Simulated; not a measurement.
# Molecular dynamics of SiPH2OF (part 1 of 2)

The run: molecular dynamics of SiPH2OF. Method and program: UKS r2SCAN-d4/def2-SVP.

The geometry comes from this level: PBE0-D4/def2-TZVP.

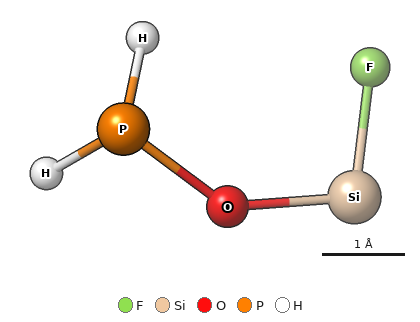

Fig. 1: The structure as given in the input (ball-and-stick view, seen at a tilt). Bond lengths as drawn: F–Si 1.62 Å, H–P 1.42 to 1.43 Å, O–P 1.66 Å and O–Si 1.64 Å.

## Key numbers

- outcome: finished
- mean temperature over the second half: 252 K
- trajectory: 50 steps, 25 fs
- ensemble: nvt_nose_hoover
- temperature in the input: 300 K
- time step: 0.5 fs
- potential energy (last step): −21951.5772 eV
- mean-field energy (last step): −21951.5459 eV
- dispersion energy (last step): −0.0312 eV
- SCF solution under orbital rotations (last step): stable
- largest force (length of the vector) (last step): 1.028 eV/Å
- dipole moment (last step): 1.30 D
- hardware: 2 threads of Arm Neoverse V1, 23 GiB of memory available, shared host
- wall time: 2.8 min (CPU time 5.6 min)
- peak memory: 0.35 GiB

## Remarks

So short a trajectory is not equilibrated.

## Input file
```yaml
crystal:
  periodic: [false, false, false]
  atoms:
    - {symbol: F, position_ang: [-2.030271, -0.732542, 0.058063]}
    - {symbol: Si, position_ang: [-1.539371, 0.208812, -1.161098]}
    - {symbol: O, position_ang: [-0.051042, 0.660816, -0.657271]}
    - {symbol: P, position_ang: [0.954839, 0.529278, 0.656882]}
    - {symbol: H, position_ang: [2.099492, 0.050620, -0.040442]}
    - {symbol: H, position_ang: [0.608554, -0.780984, 1.097764]}
basis:
  gaussian: {orbitals: def2-SVP}
magnetization: {spin_polarized: true, initial_magnetization: 0}
hamiltonian: {xc: {name: r2SCAN}, dispersion: d4}
md: {timestep: 0.5 fs, n_steps: 50, ensemble: nvt_nose_hoover, temperature: 300, initial_velocities: maxwell_boltzmann, seed: 454}
```

Launched with:
```bash
dft run in.yaml --threads 2 --pin off --events-out ev --progress --plain --max-ram 4352MiB
```

## The program's output
```
Functional definition: r2SCAN
  name "r2SCAN"
  cite "Furness, Kaplan, Ning, Perdew & Sun, J. Phys. Chem. Lett. 11, 8208 (2020) doi:10.1021/acs.jpclett.0c02405"
  cite "Furness, Kaplan, Ning, Perdew & Sun, J. Phys. Chem. Lett. 11, 9248 (2020) doi:10.1021/acs.jpclett.0c03077"
  parent r2scan
  parameter k0 = 0.174
  parameter k1 = 0.065
  parameter a1 = 4.9479
  exchange = r2scan_x(k0 = k0, k1 = k1, a1 = a1)
  correlation = r2scan_c
810 factors; their error is unknown
mean field evaluation 1: about -21946.7140 eV, gradient 3.8e1 eV
mean field evaluation 2: about -21920.8433 eV, gradient 8.7e1 eV
mean field evaluation 4: about -21951.5144 eV, gradient 6.7e0 eV
mean field evaluation 8: about -21951.6151 eV, gradient 6.3e-2 eV
mean field -21951.61513891 eV, -806.7069770159 hartree, gradient 5.4e-5 eV, S^2 0.000000; 0 other end points of the search recorded, 0 dependent functions left out
the calculation of the forces begins
reference -21951.61514915 eV, -806.7069773923 hartree; 24, 24 occupied and 50, 50 virtual orbitals, 810 factors
md step     0: t =     0.00 fs  T =   300.0 K  F+E_penalty+E_count = -21951.64694809 eV  E_kin = 0.155112 eV  conserved = -21951.49183609 eV  (32 SCF iters)
these checks for a lower state are left out or cut short: starts, cluster_reference, orbital_swaps, neighbouring_geometries, increment
810 factors; their error is unknown
mean field evaluation 16: about -21951.6571 eV, gradient 4.0e-1 eV
mean field -21951.61171981 eV, -806.7068513660 hartree, gradient 7.8e-5 eV, S^2 0.000000; 0 other end points of the search recorded, 0 dependent functions left out
the calculation of the forces begins
reference -21951.61173005 eV, -806.7068517423 hartree; 24, 24 occupied and 50, 50 virtual orbitals, 810 factors
md step     1: t =     0.50 fs  T =   293.5 K  F+E_penalty+E_count = -21951.64353014 eV  E_kin = 0.151726 eV  conserved = -21951.49180436 eV  (33 SCF iters)
[... from here on the SCF iterations and repeated set-up lines of each step are left out, up to the last step ...]
md step     2: t =     1.00 fs  T =   281.9 K  F+E_penalty+E_count = -21951.63748726 eV  E_kin = 0.145756 eV  conserved = -21951.49173182 eV  (33 SCF iters)
md step     3: t =     1.50 fs  T =   267.6 K  F+E_penalty+E_count = -21951.62999998 eV  E_kin = 0.138368 eV  conserved = -21951.49163272 eV  (33 SCF iters)
md step     4: t =     2.00 fs  T =   253.6 K  F+E_penalty+E_count = -21951.62264583 eV  E_kin = 0.131116 eV  conserved = -21951.49153177 eV  (33 SCF iters)
md step     5: t =     2.50 fs  T =   242.8 K  F+E_penalty+E_count = -21951.61701479 eV  E_kin = 0.125562 eV  conserved = -21951.49145715 eV  (33 SCF iters)
md step     6: t =     3.00 fs  T =   237.6 K  F+E_penalty+E_count = -21951.61427630 eV  E_kin = 0.122853 eV  conserved = -21951.49143053 eV  (30 SCF iters)
md step     7: t =     3.50 fs  T =   238.7 K  F+E_penalty+E_count = -21951.61484880 eV  E_kin = 0.123403 eV  conserved = -21951.49145847 eV  (30 SCF iters)
md step     8: t =     4.00 fs  T =   245.2 K  F+E_penalty+E_count = -21951.61829878 eV  E_kin = 0.126787 eV  conserved = -21951.49153004 eV  (33 SCF iters)
md step     9: t =     4.50 fs  T =   255.1 K  F+E_penalty+E_count = -21951.62350492 eV  E_kin = 0.131909 eV  conserved = -21951.49162149 eV  (33 SCF iters)
md step    10: t =     5.00 fs  T =   265.6 K  F+E_penalty+E_count = -21951.62901608 eV  E_kin = 0.137343 eV  conserved = -21951.49170684 eV  (33 SCF iters)
md step    11: t =     5.50 fs  T =   274.1 K  F+E_penalty+E_count = -21951.63345840 eV  E_kin = 0.141737 eV  conserved = -21951.49176516 eV  (33 SCF iters)
md step    12: t =     6.00 fs  T =   278.8 K  F+E_penalty+E_count = -21951.63586139 eV  E_kin = 0.144129 eV  conserved = -21951.49178639 eV  (33 SCF iters)
md step    13: t =     6.50 fs  T =   278.7 K  F+E_penalty+E_count = -21951.63582275 eV  E_kin = 0.144117 eV  conserved = -21951.49177182 eV  (33 SCF iters)
md step    14: t =     7.00 fs  T =   274.4 K  F+E_penalty+E_count = -21951.63350600 eV  E_kin = 0.141854 eV  conserved = -21951.49172960 eV  (32 SCF iters)
md step    15: t =     7.50 fs  T =   266.8 K  F+E_penalty+E_count = -21951.62952134 eV  E_kin = 0.137939 eV  conserved = -21951.49167133 eV  (33 SCF iters)
md step    16: t =     8.00 fs  T =   257.7 K  F+E_penalty+E_count = -21951.62474909 eV  E_kin = 0.133242 eV  conserved = -21951.49160861 eV  (33 SCF iters)
md step    17: t =     8.50 fs  T =   249.0 K  F+E_penalty+E_count = -21951.62015818 eV  E_kin = 0.128722 eV  conserved = -21951.49155094 eV  (33 SCF iters)
md step    18: t =     9.00 fs  T =   242.3 K  F+E_penalty+E_count = -21951.61665172 eV  E_kin = 0.125274 eV  conserved = -21951.49150534 eV  (33 SCF iters)
md step    19: t =     9.50 fs  T =   239.1 K  F+E_penalty+E_count = -21951.61495069 eV  E_kin = 0.123617 eV  conserved = -21951.49147642 eV  (33 SCF iters)
md step    20: t =    10.00 fs  T =   240.2 K  F+E_penalty+E_count = -21951.61551557 eV  E_kin = 0.124207 eV  conserved = -21951.49146682 eV  (30 SCF iters)
md step    21: t =    10.50 fs  T =   246.0 K  F+E_penalty+E_count = -21951.61849969 eV  E_kin = 0.127197 eV  conserved = -21951.49147778 eV  (30 SCF iters)
md step    22: t =    11.00 fs  T =   256.1 K  F+E_penalty+E_count = -21951.62372786 eV  E_kin = 0.132413 eV  conserved = -21951.49150902 eV  (30 SCF iters)
md step    23: t =    11.50 fs  T =   269.5 K  F+E_penalty+E_count = -21951.63070023 eV  E_kin = 0.139356 eV  conserved = -21951.49155917 eV  (33 SCF iters)
md step    24: t =    12.00 fs  T =   284.8 K  F+E_penalty+E_count = -21951.63862287 eV  E_kin = 0.147237 eV  conserved = -21951.49162407 eV  (33 SCF iters)
md step    25: t =    12.50 fs  T =   299.9 K  F+E_penalty+E_count = -21951.64647761 eV  E_kin = 0.155043 eV  conserved = -21951.49169671 eV  (33 SCF iters)
md step    26: t =    13.00 fs  T =   312.7 K  F+E_penalty+E_count = -21951.65313815 eV  E_kin = 0.161659 eV  conserved = -21951.49176685 eV  (33 SCF iters)
md step    27: t =    13.50 fs  T =   321.1 K  F+E_penalty+E_count = -21951.65753605 eV  E_kin = 0.166028 eV  conserved = -21951.49182148 eV  (33 SCF iters)
md step    28: t =    14.00 fs  T =   323.7 K  F+E_penalty+E_count = -21951.65886501 eV  E_kin = 0.167357 eV  conserved = -21951.49184700 eV  (33 SCF iters)
md step    29: t =    14.50 fs  T =   319.7 K  F+E_penalty+E_count = -21951.65678873 eV  E_kin = 0.165321 eV  conserved = -21951.49183288 eV  (33 SCF iters)
md step    30: t =    15.00 fs  T =   309.9 K  F+E_penalty+E_count = -21951.65159479 eV  E_kin = 0.160207 eV  conserved = -21951.49177652 eV  (33 SCF iters)
md step    31: t =    15.50 fs  T =   295.8 K  F+E_penalty+E_count = -21951.64422179 eV  E_kin = 0.152947 eV  conserved = -21951.49168719 eV  (33 SCF iters)
md step    32: t =    16.00 fs  T =   280.4 K  F+E_penalty+E_count = -21951.63610546 eV  E_kin = 0.144954 eV  conserved = -21951.49158600 eV  (33 SCF iters)
md step    33: t =    16.50 fs  T =   266.5 K  F+E_penalty+E_count = -21951.62884656 eV  E_kin = 0.137801 eV  conserved = -21951.49150092 eV  (33 SCF iters)
md step    34: t =    17.00 fs  T =   256.8 K  F+E_penalty+E_count = -21951.62377987 eV  E_kin = 0.132799 eV  conserved = -21951.49145727 eV  (30 SCF iters)
md step    35: t =    17.50 fs  T =   252.6 K  F+E_penalty+E_count = -21951.62158788 eV  E_kin = 0.130618 eV  conserved = -21951.49146779 eV  (30 SCF iters)
md step    36: t =    18.00 fs  T =   253.6 K  F+E_penalty+E_count = -21951.62210711 eV  E_kin = 0.131101 eV  conserved = -21951.49152733 eV  (30 SCF iters)
md step    37: t =    18.50 fs  T =   257.9 K  F+E_penalty+E_count = -21951.62440487 eV  E_kin = 0.133334 eV  conserved = -21951.49161552 eV  (33 SCF iters)
md step    38: t =    19.00 fs  T =   262.9 K  F+E_penalty+E_count = -21951.62708959 eV  E_kin = 0.135955 eV  conserved = -21951.49170508 eV  (34 SCF iters)
md step    39: t =    19.50 fs  T =   266.0 K  F+E_penalty+E_count = -21951.62872839 eV  E_kin = 0.137553 eV  conserved = -21951.49177206 eV  (33 SCF iters)
md step    40: t =    20.00 fs  T =   265.1 K  F+E_penalty+E_count = -21951.62822099 eV  E_kin = 0.137043 eV  conserved = -21951.49180236 eV  (33 SCF iters)
md step    41: t =    20.50 fs  T =   258.9 K  F+E_penalty+E_count = -21951.62502697 eV  E_kin = 0.133885 eV  conserved = -21951.49179370 eV  (33 SCF iters)
md step    42: t =    21.00 fs  T =   247.8 K  F+E_penalty+E_count = -21951.61921494 eV  E_kin = 0.128142 eV  conserved = -21951.49175290 eV  (33 SCF iters)
md step    43: t =    21.50 fs  T =   232.8 K  F+E_penalty+E_count = -21951.61136830 eV  E_kin = 0.120384 eV  conserved = -21951.49169142 eV  (33 SCF iters)
md step    44: t =    22.00 fs  T =   215.7 K  F+E_penalty+E_count = -21951.60241236 eV  E_kin = 0.111525 eV  conserved = -21951.49162175 eV  (33 SCF iters)
md step    45: t =    22.50 fs  T =   198.5 K  F+E_penalty+E_count = -21951.59342111 eV  E_kin = 0.102627 eV  conserved = -21951.49155466 eV  (33 SCF iters)
md step    46: t =    23.00 fs  T =   183.2 K  F+E_penalty+E_count = -21951.58544343 eV  E_kin = 0.094732 eV  conserved = -21951.49149852 eV  (31 SCF iters)
md step    47: t =    23.50 fs  T =   171.6 K  F+E_penalty+E_count = -21951.57936590 eV  E_kin = 0.088720 eV  conserved = -21951.49145907 eV  (30 SCF iters)
md step    48: t =    24.00 fs  T =   164.8 K  F+E_penalty+E_count = -21951.57581581 eV  E_kin = 0.085216 eV  conserved = -21951.49143990 eV  (29 SCF iters)
md step    49: t =    24.50 fs  T =   163.5 K  F+E_penalty+E_count = -21951.57509944 eV  E_kin = 0.084524 eV  conserved = -21951.49144291 eV  (30 SCF iters)
these checks for a lower state are left out or cut short: starts, cluster_reference, orbital_swaps, neighbouring_geometries, increment
810 factors; their error is unknown
mean field -21951.54592456 eV, -806.7044334355 hartree, gradient 9.4e-6 eV, S^2 0.000000; 0 other end points of the search recorded, 0 dependent functions left out
the calculation of the forces begins
reference -21951.54593489 eV, -806.7044338149 hartree; 24, 24 occupied and 50, 50 virtual orbitals, 810 factors
810 factors; their error is unknown
mean field evaluation 320: about -21951.5779 eV, gradient 1.4e0 eV
mean field -21951.54592456 eV, -806.7044334355 hartree, gradient 9.4e-6 eV, S^2 0.000000; 1 other end points of the search recorded, 0 dependent functions left out
the calculation of the forces begins
reference -21951.54593489 eV, -806.7044338149 hartree; 24, 24 occupied and 50, 50 virtual orbitals, 810 factors
md step    50: t =    25.00 fs  T =   167.5 K  F+E_penalty+E_count = -21951.57716968 eV  E_kin = 0.086599 eV  conserved = -21951.49146840 eV  (33 SCF iters)
```

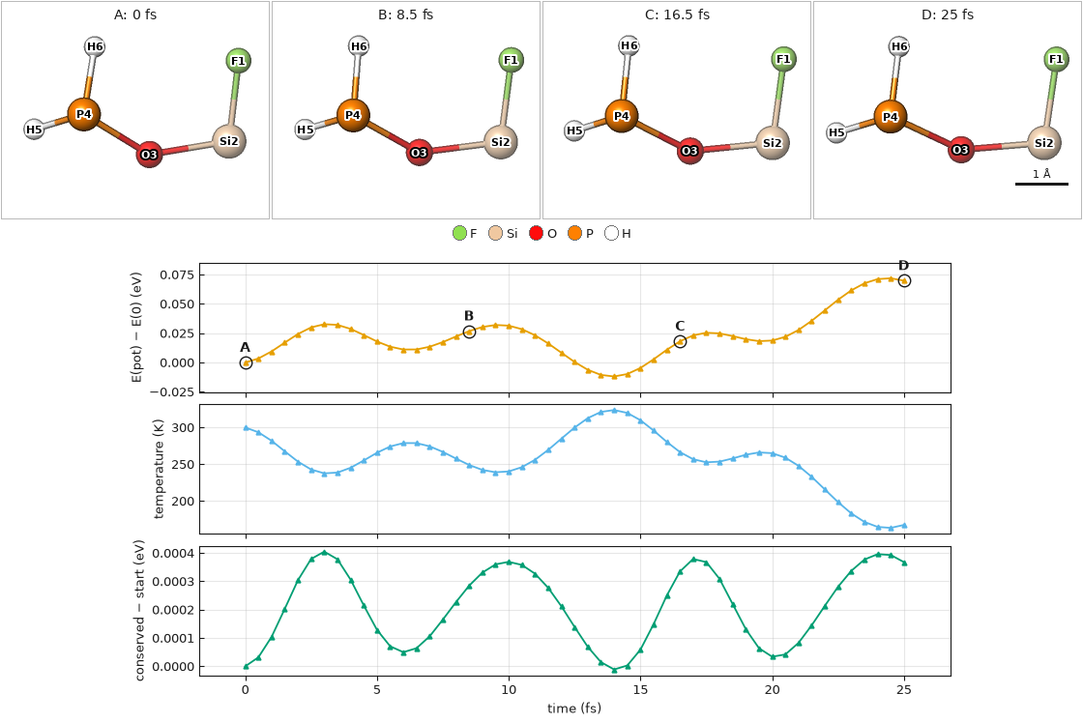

Fig. 2: Frames of the molecular dynamics (ball-and-stick, seen at a tilt) above the curves, on which the letters mark them. The trajectory kept here has 51 frames over 25 fs. The temperature starts at 300 K, ranges from 163 to 324 K and averages 252 K over the second half. The potential energy ends 0.070 eV above its first value. The conserved quantity stays within 0.00042 eV. After an unweighted best fit of the last frame on the first, the root-mean-square displacement is 0.14 Å.

```
Total energy: -21951.57718001 eV, -806.7055820518 hartree
Atom 0 at    -2.138289    -0.789318     0.006825 Å, force     0.112939     0.344476    -0.360647 eV/Å
Atom 1 at    -1.592793     0.238421    -1.182025 Å, force     0.341687    -0.372936     0.659994 eV/Å
Atom 2 at    -0.052353     0.557845    -0.627228 Å, force     0.460130     0.099356     0.341801 eV/Å
Atom 3 at     1.060120     0.584815     0.685663 Å, force    -0.106771     0.137205    -0.966270 eV/Å
Atom 4 at     2.289091     0.119954    -0.011036 Å, force    -0.966847     0.075006     0.340090 eV/Å
Atom 5 at     0.729031    -0.677376     1.255926 Å, force     0.158862    -0.283107    -0.014968 eV/Å
Dipole moment:     0.265821    -0.042800     0.029410 e Å
```

## Trajectory as extended XYZ (Å, eV, eV/Å), 32 of the 51 frames kept, from step=0 to step=50
```
6
Properties=species:S:1:pos:R:3:forces:R:3 step=0 time_fs=0.0 energy=-21951.64695 temperature=300.0
F    -2.0303   -0.7325    0.0581   -0.2031  -0.5127   0.7187
Si   -1.5394    0.2088   -1.1611   -0.5595   0.3401  -1.0618
O    -0.0510    0.6608   -0.6573    0.2488   0.2149  -0.2733
P     0.9548    0.5293    0.6569    0.4011   0.2461   0.6366
H     2.0995    0.0506   -0.0404    0.1688  -0.0704  -0.0776
H     0.6086   -0.7810    1.0978   -0.0562  -0.2179   0.0574
6
Properties=species:S:1:pos:R:3:forces:R:3 step=2 time_fs=1.0 energy=-21951.63749 temperature=281.9
F    -2.0345   -0.7345    0.0553   -0.1985  -0.4935   0.6903
Si   -1.5406    0.2101   -1.1611   -0.5111   0.3350  -1.0090
O    -0.0496    0.6556   -0.6540    0.1293   0.2130  -0.3305
P     0.9580    0.5322    0.6566    0.0575   0.2272   0.9130
H     2.0747    0.0483   -0.0373    0.6026  -0.1884  -0.3114
H     0.6271   -0.7865    1.1038   -0.0798  -0.0933   0.0476
6
Properties=species:S:1:pos:R:3:forces:R:3 step=3 time_fs=1.5 energy=-21951.63000 temperature=267.6
F    -2.0367   -0.7356    0.0541   -0.1934  -0.4784   0.6691
Si   -1.5413    0.2108   -1.1613   -0.4862   0.3275  -0.9742
O    -0.0489    0.6531   -0.6524    0.0684   0.2112  -0.3563
P     0.9596    0.5337    0.6566   -0.0876   0.2013   1.0338
H     2.0642    0.0465   -0.0367    0.7882  -0.2388  -0.4113
H     0.6361   -0.7896    1.1070   -0.0894  -0.0229   0.0390
6
Properties=species:S:1:pos:R:3:forces:R:3 step=5 time_fs=2.5 energy=-21951.61701 temperature=242.8
F    -2.0411   -0.7380    0.0518   -0.1779  -0.4379   0.6140
Si   -1.5427    0.2123   -1.1618   -0.4372   0.3027  -0.8902
O    -0.0474    0.6481   -0.6495   -0.0515   0.2062  -0.3996
P     0.9628    0.5368    0.6567   -0.2537   0.1027   1.1893
H     2.0492    0.0412   -0.0387    1.0269  -0.2911  -0.5313
H     0.6535   -0.7959    1.1136   -0.1067   0.1174   0.0179
```
